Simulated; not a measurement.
# Zone-centre vibrations of RbBr

RbBr in the cubic space group Fm3̄m; a = 6.667 Å. Zone-centre modes computed with LDA by linear response (a plane-wave cutoff of 599 eV and 6 × 6 × 6 k-points). Each line is drawn with a width of 4 cm⁻¹, chosen for the plot; the lines are those of transverse modes, and the longitudinal ones of polar modes lie higher.

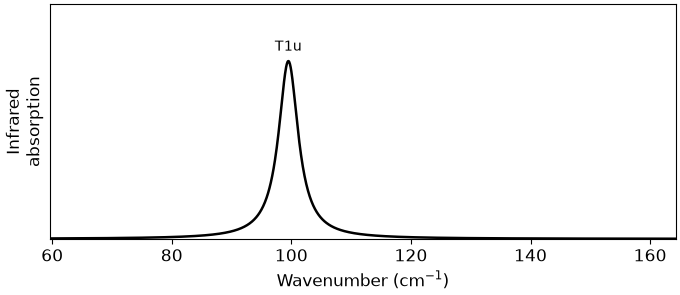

With two atoms in the primitive cell there are 3 optical modes. The two transverse ones lie at 99.5 cm⁻¹; the longitudinal one is lifted by its electric field. The crystal has a centre of inversion, so no mode shows in both spectra. The vibrations raise the dielectric constant from 2.73 (electrons alone) to 4.85. By the Lyddane–Sachs–Teller relation the longitudinal partner of the single infrared mode then lies at 133 cm⁻¹.

The run (DFPT phonons and Raman tensors, LDA, RbBr, 2 atoms, k-mesh 6×6×6, cutoff 598.6 eV) took 62 s on 2 threads of Intel Xeon Platinum 8488C (Sapphire Rapids), shared host.
